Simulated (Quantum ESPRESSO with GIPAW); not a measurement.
# ¹⁹F powder pattern of Na₃ScF₆ at rest

Na₃ScF₆ in the monoclinic space group P2₁/c. Shieldings were computed by the GIPAW method with PBEsol in Quantum ESPRESSO, after the atoms had been relaxed in the given cell. The plot shows what one of the F sites, F(1), would give in a powder that doesn't spin, from the shielding tensor alone; couplings to other nuclei are left out, and 4.5 ppm of broadening is added. No reference line is used, so all values count from the isotropic shift.

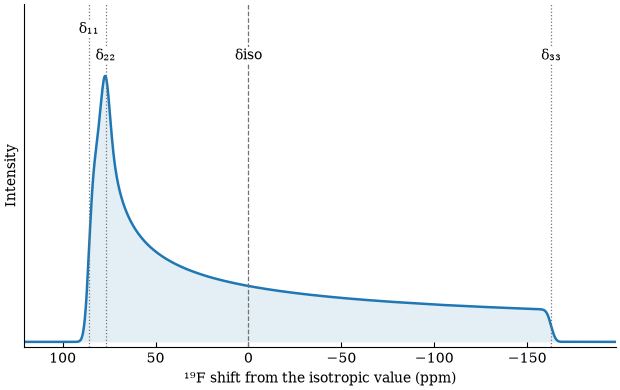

F(1) has one Sc and four Na at 2.00 to 2.76 Å. The pattern begins at δ₁₁ = 85.9 ppm, peaks at δ₂₂ = 76.9 ppm and ends at δ₃₃ = −162.9 ppm: the shifts with the field along each of the tensor's own axes. The span is 248.8 ppm. Fast spinning at the magic angle would gather all this into one line at zero, the mean of the three.

Wall times in the study that this comes from, which may hold more runs than are used here (PBEsol, Na3ScF6, 20 atoms, k-mesh 4×3×2, cutoff 75 Ry), all on 4 MPI ranks of Arm Neoverse V1, shared host:

| program | run | wall time |
| --- | --- | --- |
| Quantum ESPRESSO's pw.x | SCF | 4.5 min |
| Quantum ESPRESSO's gipaw.x | NMR shieldings | 57 min |

Each time is that of one step. Some steps read the files of earlier runs, which need not all be listed here.

[This study's Quantum ESPRESSO runs used a patched development version (8.0dev).]
